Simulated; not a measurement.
**MgSiH (quartet): trial inputs and their diagnosis**

2 inputs are run for MgSiH (quartet) as typed; the log has to tell whether the result can be used and what must change.

Computed with an electronic-structure code, Gaussian basis. Level: the settings change from run to run.

11 further runs of the same task are left out: 3 that didn't finish, 8 set aside as unsound or not needed. Runs told in other sessions of the task aren't counted.

### 1 The system

The geometry is a PBE0/def2-TZVP stationary point (not a proven minimum) of the parent state, kept for this charge and spin.

3 atoms, charge 0, spin multiplicity 4.

Atoms are counted from 1 here; the program's logs count them from 0.

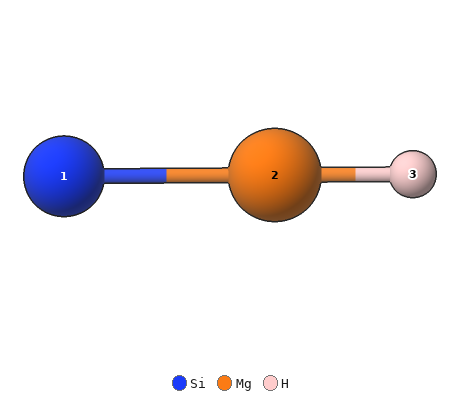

The geometry (silicon blue, magnesium orange, hydrogen pink); atoms are numbered from 1 in the order of the file.

Geometry (Å):

```xyz
3
charge 0, multiplicity 4
Si    0.0000    0.0000    2.3103
Mg    0.0000    0.0000   -0.3003
H     0.0000    0.0000   -2.0100
```

### 2 Input 1

The input, in.yaml:

```yaml
crystal:
  periodic: [false, false, false]
  atoms:
    - {symbol: Si, position_ang: [0.000000, 0.000000, 2.310310]}
    - {symbol: Mg, position_ang: [0.000000, 0.000000, -0.300285]}
    - {symbol: H, position_ang: [0.000000, 0.000000, -2.010025]}
basis:
  gaussian: {orbitals: 6-31G}
magnetization: {spin_polarized: false, initial_magnetization: 3}
correlation: {method: ccsd_t, frozen_orbitals: {Si: 20}}
accuracy: high
output: {forces: true}
```

Command:

```bash
dft run in.yaml --threads 1 --pin off --events-out ev --progress --plain --max-ram 2393MiB
```

The log of the run:

```text
Functional definition: HF
  name "HF"
  cite "Fock, Z. Phys. 61, 126 (1930) doi:10.1007/BF01340294"
  parent pbe
  exchange = exact_x
  correlation = 0
Error: "frozen_orbitals" has no count for Mg
```

Run time: 0.06 s. Hardware: 1 thread of Arm Neoverse V2, shared host.

Diagnosis: The run was refused. The frozen-orbital counts are incomplete or too large. Cure: leave frozen_orbitals out, or give each element a count that its core has.

### 3 Input 2

The input, in.yaml:

```yaml
crystal:
  periodic: [false, false, false]
  atoms:
    - {symbol: Si, position_ang: [0.000000, 0.000000, 2.310310]}
    - {symbol: Mg, position_ang: [0.000000, 0.000000, -0.300285]}
    - {symbol: H, position_ang: [0.000000, 0.000000, -2.010025]}
basis:
  gaussian: {orbitals: cc-pVDZ}
magnetization: {spin_polarized: false, initial_magnetization: 3}
hamiltonian: {xc: pbe}
correlation: {active_space: {window: {electrons: 5, orbitals: 5}}}
```

The command is unchanged.

The log of the run:

```text
Error: invalid value for `correlation.active_space`: it starts from restricted Hartree–Fock orbitals; set hamiltonian.xc: hf without magnetization.spin_polarized
```

It took 0.03 s on 1 thread of Arm Neoverse V2, shared host.

**Diagnosis.** The run was refused. An active space is asked on a functional's orbitals. To mend it, start from Hartree-Fock.

### 4 How the runs ended

| input | level | ended | cause | time |
| --- | --- | --- | --- | --- |
| 1 | CCSD(T) on ROHF/6-31G | refused | the frozen-orbital counts are incomplete or too large | 0.06 s |
| 2 | CASSCF(5,5)/cc-pVDZ | refused | an active space is asked on a functional's orbitals | 0.03 s |

2 refused.
